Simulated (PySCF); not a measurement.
**CH3P (SMILES C=P) at B3LYP/STO-3G**

Aim: the vertical singlet–triplet gap of CH3P at B3LYP/STO-3G, from 2 runs. Input form: a Python script.

The results are computed with PySCF 2.14.0.

7 further runs of the same task are left out: 7 set aside as unsound or not needed.

**1. Starting point**

The species is CH3P (5 atoms), meant as a singlet with charge 0. SMILES: `C=P`. Geometry: relaxed at GFN2-xTB.

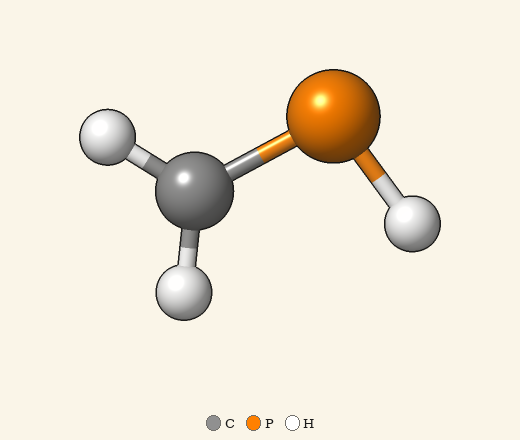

The structure, seen from a chosen angle (carbon grey, phosphorus orange, hydrogen white).

**2. The energy at B3LYP/STO-3G**

The input, mol.xyz:

```xyz
5
CH3P
C     -0.215490    -0.492820     0.091040
P      0.745240     0.776720     0.571430
H     -0.319450    -1.355480     0.729180
H     -0.760850    -0.526780    -0.836820
H      0.550550     1.598360    -0.554830
```

The input, run.py:

```python
# phosphethene
from pyscf import gto, dft

mol = gto.Mole()
mol.atom = 'mol.xyz'
mol.charge = 0
mol.verbose = 4
mol.max_memory = 1860
mol.spin = 0
mol.basis = 'sto-3g'
mol.build()

calc0 = dft.RKS(mol, xc='b3lyp')
calc0.conv_tol = 1e-10
calc0.grids.level = 5
calc0.kernel()
if not calc0.converged:
    calc0 = calc0.newton().run(calc0.mo_coeff, calc0.mo_occ)

etot = calc0.e_tot
print('E(%s) = %.9f' % ('B3LYP', etot))
```

Started as:

```sh
OMP_NUM_THREADS=1 python run.py
```

The program printed:

```text
PySCF version 2.14.0

[INPUT] num. atoms = 5
[INPUT] num. electrons = 24
[INPUT] charge = 0
[INPUT] spin (= nelec alpha-beta = 2S) = 0
[INPUT] symmetry False subgroup None
[INPUT] Mole.unit = angstrom
[INPUT] Symbol           X                Y                Z      unit          X                Y                Z       unit  Magmom
[INPUT]  1 C     -0.215490000000  -0.492820000000   0.091040000000 AA   -0.407217082583  -0.931294828708   0.172040666380 Bohr   0.0
[INPUT]  2 P      0.745240000000   0.776720000000   0.571430000000 AA    1.408299497071   1.467788075472   1.079846199360 Bohr   0.0
[INPUT]  3 H     -0.319450000000  -1.355480000000   0.729180000000 AA   -0.603673010492  -2.561485967325   1.377950495510 Bohr   0.0
[INPUT]  4 H     -0.760850000000  -0.526780000000  -0.836820000000 AA   -1.437798121875  -0.995469927898  -1.581360615559 Bohr   0.0
[INPUT]  5 H      0.550550000000   1.598360000000  -0.554830000000 AA    1.040388717879   3.020462648460  -1.048476745692 Bohr   0.0

nuclear repulsion = 48.7771903650414
number of shells = 11
number of NR pGTOs = 51
number of NR cGTOs = 17
basis = sto-3g
ecp = {}

******** <class 'pyscf.dft.rks.RKS'> ********
method = RKS
initial guess = minao
damping factor = 0
level_shift factor = 0
DIIS = <class 'pyscf.scf.diis.CDIIS'>
diis_start_cycle = 1
diis_space = 8
diis_damp = 0
SCF conv_tol = 1e-10
SCF conv_tol_grad = None
SCF max_cycles = 50
direct_scf = True
direct_scf_tol = 1e-13
XC library pyscf.dft.libxc version 7.0.0
    S. Lehtola, C. Steigemann, M. J.T. Oliveira, and M. A.L. Marques.,  SoftwareX 7, 1–5 (2018)
XC functionals = b3lyp
    P. J. Stephens, F. J. Devlin, C. F. Chabalowski, and M. J. Frisch.,  J. Phys. Chem. 98, 11623 (1994)
radial grids:
    Treutler-Ahlrichs [JCP 102, 346 (1995); DOI:10.1063/1.469408] (M4) radial grids

becke partition: Becke, JCP 88, 2547 (1988); DOI:10.1063/1.454033
pruning grids: <function nwchem_prune>
grids dens level: 5
symmetrized grids: False
atomic radii adjust function: <function treutler_atomic_radii_adjust>
small_rho_cutoff = 0
Set gradient conv threshold to 1e-05
Initial guess from minao.
tot grids = 157192
init E= -376.724146372827
  HOMO = -0.238752953613704  LUMO = -0.0371110076886554  gap/eV = 5.48696
cycle= 1 E= -376.857999613695  delta_E= -0.134  |g|= 0.175  |ddm|= 2.78
  HOMO = -0.15134900986984  LUMO = 0.0989936871868359  gap/eV = 6.81217
cycle= 2 E= -376.827464075812  delta_E= 0.0305  |g|= 0.338  |ddm|= 0.683
  HOMO = -0.168344978231319  LUMO = 0.0764608061341184  gap/eV = 6.66150
cycle= 3 E= -376.867228916411  delta_E= -0.0398  |g|= 0.0463  |ddm|= 0.532
  HOMO = -0.173161033476319  LUMO = 0.0712349265819959  gap/eV = 6.65035
cycle= 4 E= -376.868105460615  delta_E= -0.000877  |g|= 0.00302  |ddm|= 0.0756
  HOMO = -0.172698525719324  LUMO = 0.0719176839841154  gap/eV = 6.65635
cycle= 5 E= -376.868109613815  delta_E= -4.15e-06  |g|= 0.000564  |ddm|= 0.00766
  HOMO = -0.172730458973876  LUMO = 0.0719440790611417  gap/eV = 6.65793
cycle= 6 E= -376.868109771759  delta_E= -1.58e-07  |g|= 3.31e-05  |ddm|= 0.00123
  HOMO = -0.172735790541986  LUMO = 0.071941080309385  gap/eV = 6.65800
cycle= 7 E= -376.86810977218  delta_E= -4.21e-10  |g|= 7.17e-06  |ddm|= 5.93e-05
  HOMO = -0.172735293946213  LUMO = 0.071941139011289  gap/eV = 6.65798
cycle= 8 E= -376.868109772198  delta_E= -1.76e-11  |g|= 1.12e-06  |ddm|= 8.94e-06
  HOMO = -0.172735373292952  LUMO = 0.0719410334568803  gap/eV = 6.65798
Extra cycle  E= -376.868109772195  delta_E= 2.73e-12  |g|= 2.59e-06  |ddm|= 5.19e-06
converged SCF energy = -376.868109772195
E(B3LYP) = -376.868109772
```

Run time: 4.2 s. Hardware: 1 thread of Intel Xeon Platinum 8259CL at 2.50GHz (Skylake/Cascade Lake), shared host; peak memory 0.19 GiB.

**3. The triplet**

The input, input.py:

```python
from pyscf import gto, dft

system = gto.M(
    atom='''
C   -0.215490  -0.492820   0.091040
P    0.745240   0.776720   0.571430
H   -0.319450  -1.355480   0.729180
H   -0.760850  -0.526780  -0.836820
H    0.550550   1.598360  -0.554830
''',
    spin=2,
    verbose=4,
    max_memory=1860,
    basis='sto-3g',
)

ks = dft.UKS(system, xc='b3lyp')
ks.conv_tol = 1e-10
ks.grids.level = 5
ks.kernel()
if not ks.converged:
    ks = ks.newton().run(ks.mo_coeff, ks.mo_occ)

etot = ks.e_tot
print(f'total energy: {etot:.8f} hartree')
```

Started as:

```sh
OMP_NUM_THREADS=1 python input.py
```

The program printed:

```text
PySCF version 2.14.0

[... 54 lines left out ...]
[... the frontier-level lines of each cycle are left out ...]
[... 5 lines left out ...]
[... 5 lines left out ...]
[... 5 lines left out ...]
[... 5 lines left out ...]
[... 5 lines left out ...]
[... 5 lines left out ...]

cycle= 7 E= -376.747376554232  delta_E= -1.4e-08  |g|= 1.1e-05  |ddm|= 0.000321


cycle= 8 E= -376.747376554423  delta_E= -1.91e-10  |g|= 2.19e-06  |ddm|= 4.04e-05


cycle= 9 E= -376.747376554435  delta_E= -1.19e-11  |g|= 5.1e-07  |ddm|= 1.12e-05


Extra cycle  E= -376.747376554435  delta_E= -4.55e-13  |g|= 2.04e-07  |ddm|= 1.97e-06
converged SCF energy = -376.747376554435  <S^2> = 2.0045804  2S+1 = 3.003052
total energy: -376.74737655 hartree
```

Run time: 5.7 s. Hardware: 1 thread of Intel Xeon Platinum 8259CL at 2.50GHz (Skylake/Cascade Lake), shared host; peak memory 0.2 GiB.

**4. Outcome**

Level: B3LYP/STO-3G.

```
                                        quantity          value
                           singlet: total energy  -376.86811 Eh
                          singlet: dipole moment         0.36 D
                            singlet: HOMO energy       -4.70 eV
                            singlet: LUMO energy        1.96 eV
                          singlet: HOMO–LUMO gap        6.66 eV
                           triplet: total energy  -376.74738 Eh
                          triplet: dipole moment         0.57 D
     triplet: HOMO energy (highest over α and β)       -1.24 eV
                                   triplet: ⟨S²⟩          2.005
vertical energy of the triplet above the singlet       3.285 eV
```

In words: At this shape the triplet lies 3.29 eV (317 kJ/mol) above the singlet. In a minimal basis such a difference can be off by several eV, whatever the method. Mulliken charges (singlet) run from -0.36 on C1 to +0.33 on P2.
